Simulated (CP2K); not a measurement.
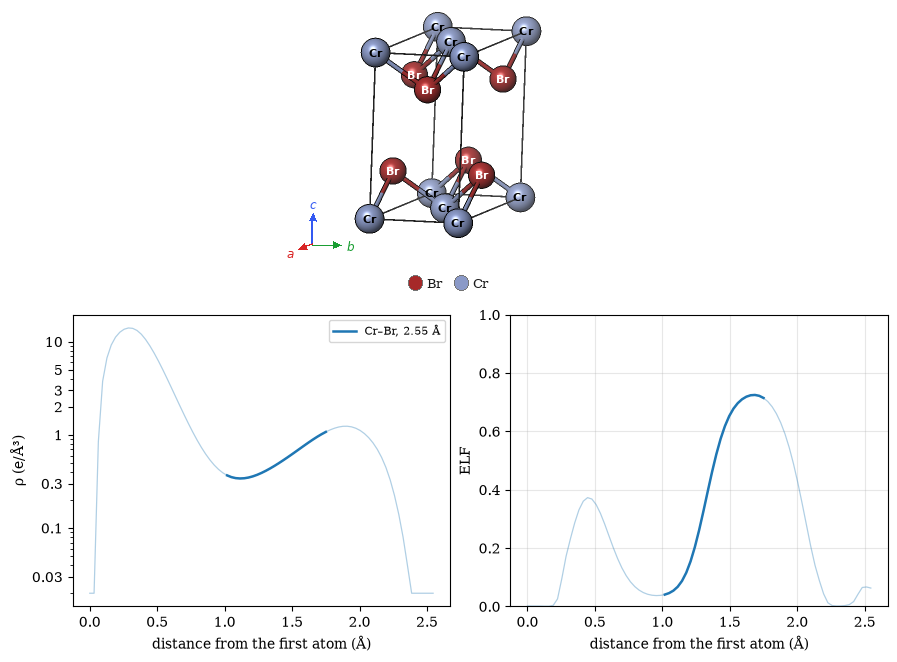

Figure. CrBr$_{2}$. Valence electron density and electron localisation function of the up spins along straight lines between neighbouring atoms. Thin, pale parts lie inside the atomic spheres. The structure is drawn too.

Space group C2/m; a structure from a database of computed crystals, not necessarily the ambient phase; spin-polarised.

All numbers below come from Kohn-Sham DFT of a periodic cell, PBEsol, GTH-PBE with UZH-TZVP basis (short-range sets on d metals) (CP2K 2026.2).

In a pseudopotential calculation such maps are meaningful between the atoms, not at the nuclei.

```xyz
6
Lattice="6.7281 3.2899 0.0000 -1.6087 3.2899 0.0000 -0.6530 -0.3193 6.4659" Properties=species:S:1:pos:R:3 pbc="T T T"
Br    1.8826    0.9206    4.9579
Br    4.4423    4.2104    4.9579
Br    0.0241    2.0500    1.5081
Br    4.1925    2.0500    1.5081
Cr    0.0000    0.0000    0.0000
Cr    2.5597    3.2899    0.0000
```

**What can be read from the curves?**

Cr–Br (2.55 Å): ρ at the midpoint is about 0.39 e/Å³, with its minimum of 0.34 e/Å³ about 1.1 Å from Cr; the ELF is about 0.25 at the midpoint.

Timing: the PBEsol single point behind this (3 atoms in its input) needed 59 s (wall time) on one thread of Arm Neoverse V1. Launch command: `OMP_NUM_THREADS=1 cp2k.psmp -i crbr2_scf.inp -o crbr2_scf.out`. The host was shared with other jobs.
